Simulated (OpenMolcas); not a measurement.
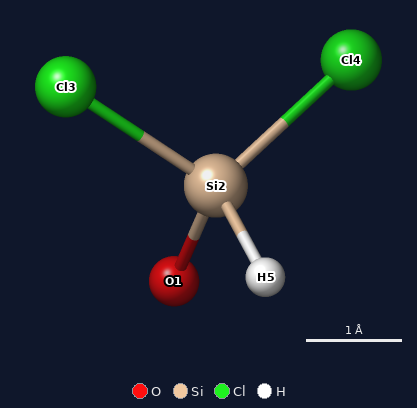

Figure 1. The structure as given in the input (ball-and-stick view, seen at a tilt; atoms are numbered from 1 in the order of the input). Bond lengths as drawn: Cl–Si 2.03 Å, H–Si 1.48 Å and O–Si 1.65 Å.

# Run report: SiHCl₂O, property calculation (part 1 of 2)

SiHCl₂O, multiplicity 2, SMILES [O][SiH](Cl)Cl, computed with APF/pc-0, UKS, PCM solvent ethylether (OpenMolcas 26.06).

The geometry comes from this level: PBE0-D4/def2-TZVP.

## The input
```
&GATEWAY
 Coord
 5
 angstrom
 O        0.092100      -0.719000       1.517100
 Si       0.084300      -0.040000       0.014900
 Cl      -0.523700       1.894600       0.060800
 Cl      -1.112100      -1.056100      -1.269800
 H        1.509200      -0.153100      -0.364300
 Basis=pc-0
 Group=NoSym
 RICD
 RF-Input
 PCM-Model
 Solvent=ethylether
 End of RF-Input

&SEWARD

&SCF
 UHF
 Spin=2
 KSDFT=HYB_GGA_XC_APF
 Iterations=62
 Core
 Fermi=1
 PrOrbitals=1 1
```

Command:
```bash
export MOLCAS_MEM=300
pymolcas job.inp > job.log
```

## Log
```
--- Start Module: gateway ---

                                              &GATEWAY

                       available to each process: 300 MB of memory, 1 thread

++    Symmetry information:
      ---------------------

                    Character Table for C1

                             E
                    a        1  x, y, xy, Rz, z, xz, Ry, yz, Rx, I
--

++    Basis set information:
      ----------------------

      Basis set label: O.PC-0.........

      Electronic valence basis set:
      ------------------
      Associated Effective Charge   8.000000 au
      Associated Actual Charge      8.000000 au
      Nuclear Model: Point charge

      Shell  nPrim  nBasis  Cartesian Spherical Contaminant
         s       5       3        X
         p       3       2        X

      Basis set label: SI.PC-0.........

      Electronic valence basis set:
      ------------------
      Associated Effective Charge  14.000000 au
      Associated Actual Charge     14.000000 au
      Nuclear Model: Point charge

      Shell  nPrim  nBasis  Cartesian Spherical Contaminant
         s       8       4        X
         p       6       3        X

      Basis set label: CL.PC-0.........

      Electronic valence basis set:
      ------------------
      Associated Effective Charge  17.000000 au
      Associated Actual Charge     17.000000 au
      Nuclear Model: Point charge

      Shell  nPrim  nBasis  Cartesian Spherical Contaminant
         s       8       4        X
         p       6       3        X

      Basis set label: H.PC-0.........

      Electronic valence basis set:
      ------------------
      Associated Effective Charge   1.000000 au
      Associated Actual Charge      1.000000 au
      Nuclear Model: Point charge

      Shell  nPrim  nBasis  Cartesian Spherical Contaminant
         s       3       2        X
--

++    Molecular structure info:
      -------------------------

                    ************************************************
                    **** Cartesian Coordinates / bohr, angstrom ****
                    ************************************************

     Center  Label                x              y              z                     x              y              z
        1      O1               0.174044      -1.358713       2.866904              0.092100      -0.719000       1.517100
        2      SI2              0.159304      -0.075589       0.028157              0.084300      -0.040000       0.014900
        3      CL3             -0.989650       3.580275       0.114895             -0.523700       1.894600       0.060800
        4      CL4             -2.101564      -1.995740      -2.399574             -1.112100      -1.056100      -1.269800
        5      H5               2.851975      -0.289317      -0.688427              1.509200      -0.153100      -0.364300

                    ***************************************
                    *    InterNuclear Distances / bohr    *
                    ***************************************

               1 O1            2 SI2           3 CL3           4 CL4           5 H5
    1 O1       0.000000
    2 SI2      3.115302        0.000000
    3 CL3      5.772464        3.833140        0.000000
    4 CL4      5.772346        3.833064        6.216981        0.000000
    5 H5       4.577696        2.794575        5.511547        5.511574        0.000000

                    *******************************************
                    *    InterNuclear Distances / angstrom    *
                    *******************************************

               1 O1            2 SI2           3 CL3           4 CL4           5 H5
    1 O1       0.000000
    2 SI2      1.648547        0.000000
    3 CL3      3.054656        2.028410        0.000000
    4 CL4      3.054594        2.028370        3.289885        0.000000
    5 H5       2.422412        1.478825        2.916585        2.916600        0.000000
--

            Nuclear Potential Energy            266.66546212 au

--- Stop Module: gateway /rc=_RC_ALL_IS_WELL_ ---

--- Start Module: seward ---

                                              &SEWARD

                       available to each process: 300 MB of memory, 1 thread

               SEWARD will generate:
                  Multipole Moment integrals up to order  2
                  Kinetic Energy integrals
                  Nuclear Attraction integrals (point charge)
                  One-Electron Hamiltonian integrals
                  Velocity integrals
                  Reaction Field integrals (PCM)
                  Orbital angular momentum around ( -0.8526   0.2721  -0.2954 )
                  Velocity quadrupole around ( -0.8526   0.2721  -0.2954 )
                  RI decomposed two-electron repulsion integrals stored Cholesky style
                   - acCD auxiliary basis
                   - CD Threshold:   1.00E-04

                   Integrals are discarded if absolute value <: 1.00E-14
                   Integral cutoff threshold is set to       <: 1.00E-16

            Nuclear Potential Energy            266.66546212 au

      Basis set specifications :
      Symmetry species         a
      Basis functions           50

--- Stop Module: seward /rc=_RC_ALL_IS_WELL_ ---

--- Start Module: scf ---

                                                &SCF

                       available to each process: 300 MB of memory, 1 thread

++    Input section:
      --------------

      Header of the integral files:

      Cartesian coordinates in angstrom:
      -----------------------------------------------------
      No.  Label        X            Y            Z
      -----------------------------------------------------
       1   O1         0.09210000  -0.71900000   1.51710000
       2   SI2        0.08430000  -0.04000000   0.01490000
       3   CL3       -0.52370000   1.89460000   0.06080000
       4   CL4       -1.11210000  -1.05610000  -1.26980000
       5   H5         1.50920000  -0.15310000  -0.36430000
      -----------------------------------------------------
      Nuclear repulsion energy =  266.66546212
--

++    Orbital specifications:
      -----------------------

      Symmetry species               1
                                     a
      Frozen orbitals                0
      Start temperature = 0.500
      End temperature   = 0.005
      Temperature Factor= 0.400
      Deleted orbitals               0
      Total number of orbitals      50
      Number of basis functions     50
--

      Molecular charge                           0.000

      Polarizable Continuum Model (PCM) activated
      Solvent: ethylether
      Version: Dielectric
      Average area for surface element on the cavity boundary: 0.4000 angstrom^2
      Minimum radius for added spheres: 0.2000 angstrom
      Calculation type: equilibrium

      Numerical integration parameters
      --------------------------------
      Radial quadrature type:                         MHL
      Size of radial grid:                            75
      Lebedev angular grid:                           29
      Angular grid pruned with the crowding factor:  3.00E+00
                                 and fading factor:  6.00E+00
      Screening threshold for integral computation:   1.00E-11
      Radial quadrature accuracy:                     1.00E-25
      Maximum batch size:                             128
      AO values are stored on disk
      A smaller intermediate grid will be used the first few iterations.

      DFT functional specifications
      -----------------------------
      Using Libxc version: 6.2.2
      Please cite the following reference:
      S. Lehtola, C. Steigemann, M. J.T. Oliveira, and M. A.L. Marques.,  SoftwareX 7, 1–5 (2018) doi:10.1016/j.softx.2017.11.002

      * APF hybrid functional

++    Optimization specifications:
      ----------------------------

      SCF Algorithm: LK-RI/DF USCF
      LK screening threshold:                     4.50E-02
      Local-Exchange (LK) algorithm.
       - the density matrix is decomposed
      The actual AO density is used
      Number of density matrices in core                 5
      Maximum number of NDDO SCF iterations             62
      Maximum number of HF SCF iterations               62
      Threshold for SCF energy change             1.00E-09
      Threshold for density matrix                1.00E-04
      Threshold for Fock matrix                   1.50E-04
      Threshold for linear dependence             1.00E-09
      Threshold at which DIIS is turned on        1.50E-01
      Maximum depth in the DIIS procedure                5
      Maximum depth in the BFGS Hessian update          30
      Threshold at which QNR/C2DIIS is turned on  7.50E-02
      Threshold for Norm(delta) (QNR/C2DIIS)      1.00E-03
      All orbitals punched on: UHFORB
--

      Starting vectors from core diagonalization

 Modify the NQ grid!

      Numerical integration parameters
      --------------------------------
      Radial quadrature type:                         MHL
      Size of radial grid:                            50
      Lebedev angular grid:                           23
      Angular grid pruned with the crowding factor:  1.00E+00
                                 and fading factor:  6.00E+00
      Screening threshold for integral computation:   1.00E-11
      Radial quadrature accuracy:                     1.00E-25
      Maximum batch size:                             128
      AO values are stored on disk

++ Convergence information
                               UHF [...]      iterations: Energy and convergence statistics

Iter     Tot. [...]      One-elec.       Two-elec.     Energy      Max Dij or  Max Fij      DNorm      TNorm      AccCon     Time
         Energy          Energy          Energy        Change      Delta Norm                                                in Sec.

 The total and one-electron energies are shifted by a value of      1000. a.u.

   1  -264.539827076 -1007.328737388   698.112953669   0.00E+00    8.49E-01*   3.02E+00*    1.73E+01   1.90E+02   None         0.
   2  -271.177942487  -875.343533140   559.489634011  -6.64E+00*   2.00E-01*   1.24E+00*    1.71E+01   1.70E+02   EDIIS        0.
   3  -277.821109405  -933.420540162   610.923474114  -6.64E+00*   2.99E-01*   5.62E-01*    1.71E+01   1.79E+02   EDIIS        0.
   4  -283.588813612  -939.647477529   611.382707274  -5.77E+00*   4.37E-01*   2.74E-01*    1.26E+01   1.78E+02   EDIIS        0.
   5  -284.591199124  -928.006097327   598.738941561  -1.00E+00*   3.29E-01*   1.51E-01*    1.27E+01   1.77E+02   EDIIS        0.
   6  -285.023636097  -932.448628507   602.749035767  -4.32E-01*   3.98E-01*   1.01E-01*    1.23E+01   1.77E+02   EDIIS        0.
   7  -285.132045122  -932.192031029   602.384029264  -1.08E-01*   1.01E-01*   5.49E-02*    1.24E+01   1.77E+02   EDIIS        0.
   8  -285.175784266  -931.832618456   601.980877547  -4.37E-02*   2.20E-01*   2.33E-02*    1.23E+01   1.77E+02   EDIIS        0.
   9  -285.180186995  -931.933000605   602.076856968  -4.40E-03*   3.26E-02*   1.78E-02*    1.24E+01   1.77E+02   EDIIS        0.

       Fermi aufbau procedure completed!
      nOcc(alpha)=   29
      nOcc(beta) =   28
```

The OpenMolcas run behind this (5 atoms in its input) took 6.6 s on one thread of Arm Neoverse V2. The host was shared with other jobs, which can slow a run.
